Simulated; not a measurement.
# CH5FOSSi2: a few dozen steps of dynamics

Aim: follow CH5FOSSi2 for 20 steps at constant energy (1000 K) and see how far bonds stretch and how energy moves between motion and potential.

Method: PBE/6-31G*; program: unnamed code, Gaussian basis.

**1. Structure used throughout**

The structure was relaxed beforehand with PBE0-D4/def2-TZVP.

SMILES `F[SiH]([SiH3])OC=S`, 11 atoms, charge 0, spin multiplicity 1.

Atoms are counted from 1 here; the program's logs count them from 0.

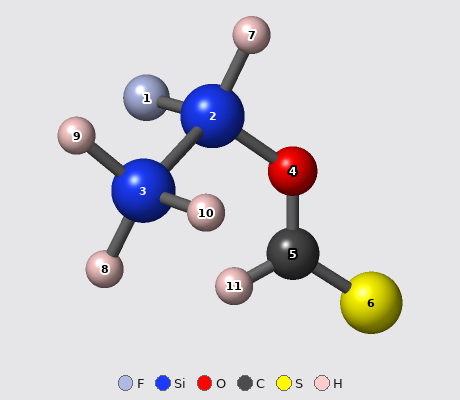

The structure; fluorine light blue, silicon blue, oxygen red, carbon dark grey, sulfur yellow, hydrogen pink; atoms are numbered from 1 in the order of the file.

**2. Dynamics**

Input file in.yaml:

```yaml
crystal:
  periodic: [false, false, false]
  atoms:
    - {symbol: F, position_ang: [-0.589228, 1.829458, 1.255742]}
    - {symbol: Si, position_ang: [0.361153, 1.103680, 0.198886]}
    - {symbol: Si, position_ang: [1.040534, -0.958817, 1.088213]}
    - {symbol: O, position_ang: [-0.500486, 0.919868, -1.219240]}
    - {symbol: C, position_ang: [-1.426937, -0.004975, -1.470379]}
    - {symbol: S, position_ang: [-2.249223, -0.113174, -2.843205]}
    - {symbol: H, position_ang: [1.446360, 2.036707, -0.164449]}
    - {symbol: H, position_ang: [-0.142983, -1.780685, 1.452016]}
    - {symbol: H, position_ang: [1.862865, -0.704863, 2.298837]}
    - {symbol: H, position_ang: [1.851442, -1.675486, 0.070161]}
    - {symbol: H, position_ang: [-1.588298, -0.708914, -0.645985]}
basis:
  gaussian: {orbitals: "6-31G*"}
hamiltonian: {xc: {name: PBE}}
md: {timestep: 2 fs, n_steps: 20, ensemble: nve, temperature: 1000, initial_velocities: maxwell_boltzmann, seed: 724}
```

The run is started by

```sh
> dft run in.yaml --threads 4 --pin off --events-out ev --progress --plain --max-ram 10444MiB
```

Log, shortened:

```text
Functional definition: PBE
  name "PBE"
  cite "Perdew, Burke & Ernzerhof, Phys. Rev. Lett. 77, 3865 (1996) doi:10.1103/PhysRevLett.77.3865"
  parent pbe
[...]
1268 factors; their error is unknown
[...]
mean field -32454.18477472 eV, -1192.6692922345 hartree, gradient 2.1e-5 eV, S^2 0.000000; 0 other end points of the search recorded, 0 dependent functions left out
[...]
reference -32454.18482065 eV, -1192.6692939223 hartree; 36, 36 occupied and 76, 76 virtual orbitals, 1268 factors
md step     0: t =     0.00 fs  T =  1000.0 K  F+E_penalty+E_count = -32454.18477472 eV  E_kin = 1.163340 eV  conserved = -32453.02143473 eV  (28 SCF iters)
[...]
md step     5: t =    10.00 fs  T =   401.4 K  F+E_penalty+E_count = -32453.41229639 eV  E_kin = 0.466996 eV  conserved = -32452.94530069 eV  (32 SCF iters)
[...]
md step    10: t =    20.00 fs  T =   601.1 K  F+E_penalty+E_count = -32453.55096811 eV  E_kin = 0.699238 eV  conserved = -32452.85173056 eV  (31 SCF iters)
[...]
md step    15: t =    30.00 fs  T =   521.1 K  F+E_penalty+E_count = -32453.58278311 eV  E_kin = 0.606272 eV  conserved = -32452.97651092 eV  (32 SCF iters)
[...]
md step    19: t =    38.00 fs  T =   648.4 K  F+E_penalty+E_count = -32453.65898750 eV  E_kin = 0.754337 eV  conserved = -32452.90465031 eV  (31 SCF iters)
[...]
md step    20: t =    40.00 fs  T =   645.4 K  F+E_penalty+E_count = -32453.70734819 eV  E_kin = 0.750803 eV  conserved = -32452.95654508 eV  (30 SCF iters)
Total energy: -32453.70739431 eV, -1192.6517488279 hartree
Atom 0 at    -0.703584     1.918669     1.193505 Å, force    -0.787287     0.590928     1.057028 eV/Å
Atom 1 at     0.348881     1.171689     0.278152 Å, force     2.241297    -0.371233    -1.100762 eV/Å
Atom 2 at     1.002798    -1.084759     1.035755 Å, force     1.524116     0.766616    -0.276684 eV/Å
Atom 3 at    -0.429817     1.098954    -1.261587 Å, force    -0.277628    -0.565229    -0.260699 eV/Å
Atom 4 at    -1.224272     0.020373    -1.522552 Å, force    -0.280137    -0.170113     0.130153 eV/Å
Atom 5 at    -2.267311    -0.199620    -2.776991 Å, force     0.613349     0.390842     0.387266 eV/Å
Atom 6 at     1.608887     2.121469     0.029855 Å, force    -1.199532    -0.826187     0.227016 eV/Å
Atom 7 at     0.067178    -1.571899     2.100327 Å, force     0.261771     0.028398     0.210907 eV/Å
Atom 8 at     2.645779    -1.048754     1.358926 Å, force    -2.114795    -0.063276    -0.140686 eV/Å
Atom 9 at     0.828610    -2.024759    -0.126131 Å, force     0.080377     0.066343     0.035652 eV/Å
Atom 10 at    -1.133640    -0.771605    -0.738472 Å, force    -0.061530     0.152912    -0.269192 eV/Å
Dipole moment:     0.498089    -0.195116     0.585566 e Å
```

Run time: 34 s. Hardware: 4 threads of Arm Neoverse V1, shared host.

**3. Frames and traces**

One row in 1; energies are counted from the first frame:

```csv
time (fs),T (K),potential (meV),conserved (meV),Si3–H9 (Å)
0.0,1000,0.0,0.00,1.485
2.0,705,455.0,111.69,1.385
4.0,558,632.2,117.67,1.395
6.0,747,343.7,49.60,1.503
8.0,502,647.9,68.90,1.613
10.0,401,772.5,76.13,1.664
12.0,598,545.3,78.19,1.637
14.0,617,534.4,89.36,1.541
16.0,660,477.7,82.37,1.420
18.0,682,425.8,56.16,1.365
20.0,601,633.8,169.70,1.438
22.0,739,333.2,29.49,1.561
24.0,410,806.2,119.61,1.650
26.0,273,976.6,130.69,1.668
28.0,529,625.9,78.55,1.613
30.0,521,602.0,44.92,1.504
32.0,488,692.6,96.46,1.401
34.0,733,393.2,83.10,1.396
36.0,703,444.6,99.19,1.495
38.0,648,525.8,116.78,1.610
40.0,645,477.4,64.89,1.675
```

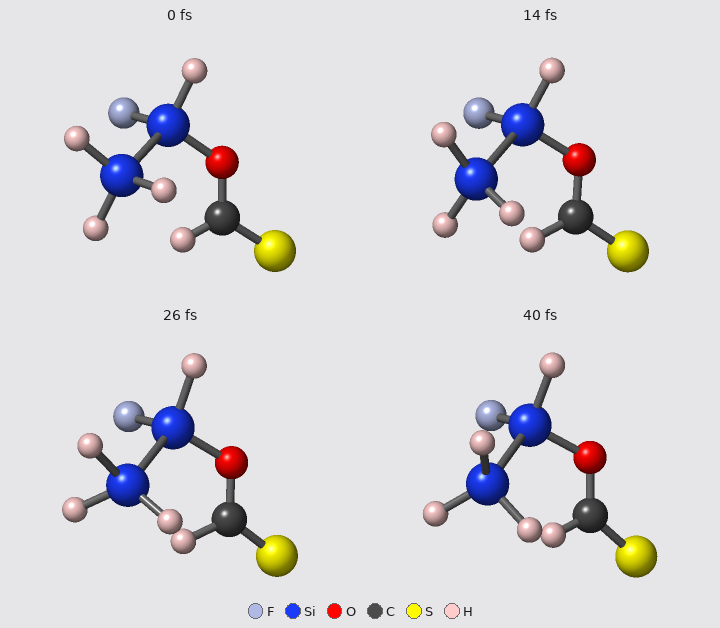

Four frames; sticks are those of the first frame.

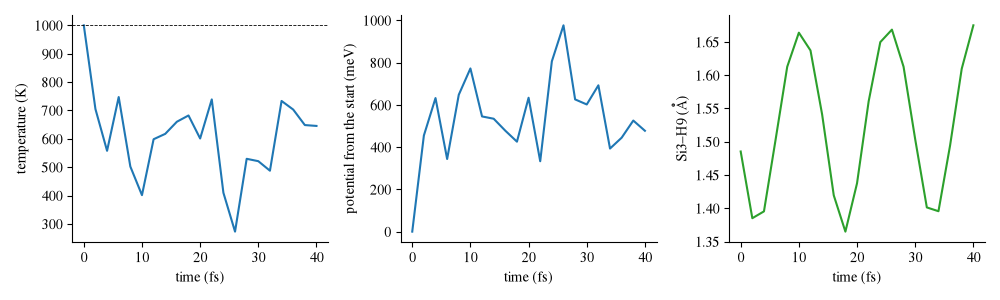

Temperature (the set value dashed), potential energy and the bond that swings most.

Positions (Å) and forces (eV/Å) at 40.0 fs:

```xyz
11

F    -0.704    1.919    1.194   -0.787    0.591    1.057
Si    0.349    1.172    0.278    2.241   -0.371   -1.101
Si    1.003   -1.085    1.036    1.524    0.767   -0.277
O    -0.430    1.099   -1.262   -0.278   -0.565   -0.261
C    -1.224    0.020   -1.523   -0.280   -0.170    0.130
S    -2.267   -0.200   -2.777    0.613    0.391    0.387
H     1.609    2.121    0.030   -1.200   -0.826    0.227
H     0.067   -1.572    2.100    0.262    0.028    0.211
H     2.646   -1.049    1.359   -2.115   -0.063   -0.141
H     0.829   -2.025   -0.126    0.080    0.066    0.036
H    -1.134   -0.772   -0.738   -0.062    0.153   -0.269
```

**4. Results**

| quantity | value |
| --- | --- |
| length | 20 steps of 2.0 fs |
| temperature, first and last frame | 1000, 645 K |
| temperature, second half | mean 572 K, from 273 to 739 K |
| swing of the potential | 977 meV |
| largest change of the conserved energy | 169.70 meV |
| range of Si3–H9 | 1.365 to 1.675 Å |

What this shows: From 1000 K at the start the temperature swings between 273 and 1000 K: with 11 atoms there is no steady value. The conserved energy moves by 169.70 meV, 17.4 % of the potential's swing: the step is long for the fastest motion. Si3–H9 swings as far as any bond, by 0.31 Å; no bond breaks. A run of 40 fs gives no averages.
